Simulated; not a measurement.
# PbS: from ε₂ to the dielectric constant ε∞

Galena (PbS), cubic, space group Fm3̄m (No. 225); a = 5.931 Å. The response was computed with r²SCAN, from independent transitions between the bands, on a mesh of 8 × 8 × 8 k-points, with Gaussian lines of 0.17 eV full width.

All transitions between bands add to the electrons' share of the dielectric constant, ε∞, each weighted by the inverse of its energy.

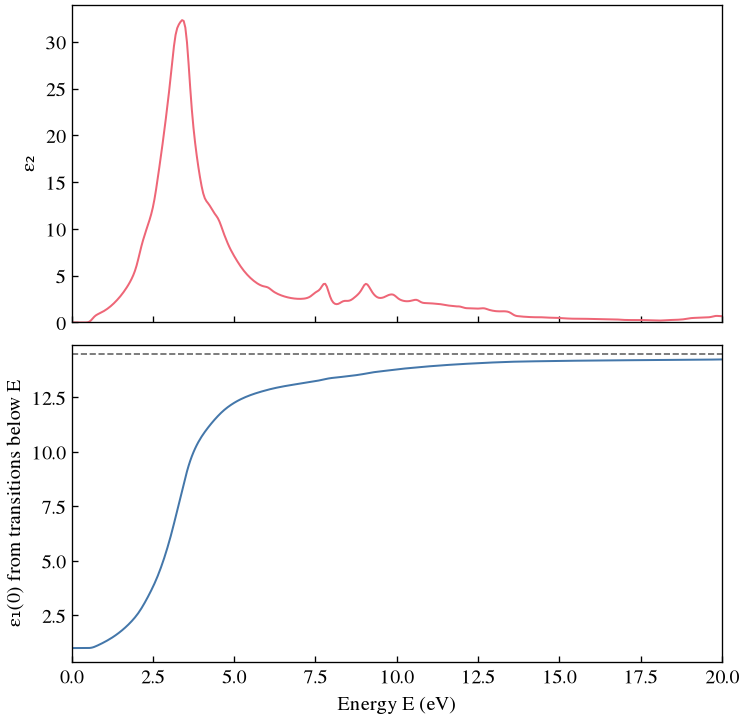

The lower curve adds up the transitions by ε₁(0) = 1 + (2/π) ∫ ε₂(E)/E dE, from zero to the energy on the axis. The dashed line marks where the run's own curve of ε₁ starts, 14.49. Half of what exceeds 1 is reached at 3.3 eV; transitions above 8 eV add 1.10. The integral ends at 14.24, so a small part comes from transitions beyond the plot. Weighted with E instead of 1/E, the same integral counts electrons: up to 20 eV it comes to 10.0 electrons for each PbS.

Without local fields ε∞ as a rule comes out larger than with them. r²SCAN as a rule gives too small a gap, while the missing spin–orbit coupling, sizeable for Pb, as a rule widens it.

Run time: 8.8 s on 4 threads of Intel Xeon Platinum 8488C (Sapphire Rapids), shared host (SCF and optical response, r2SCAN, PbS, 2 atoms, k-mesh 7×7×7, cutoff 500 eV, dense mesh 8×8×8).
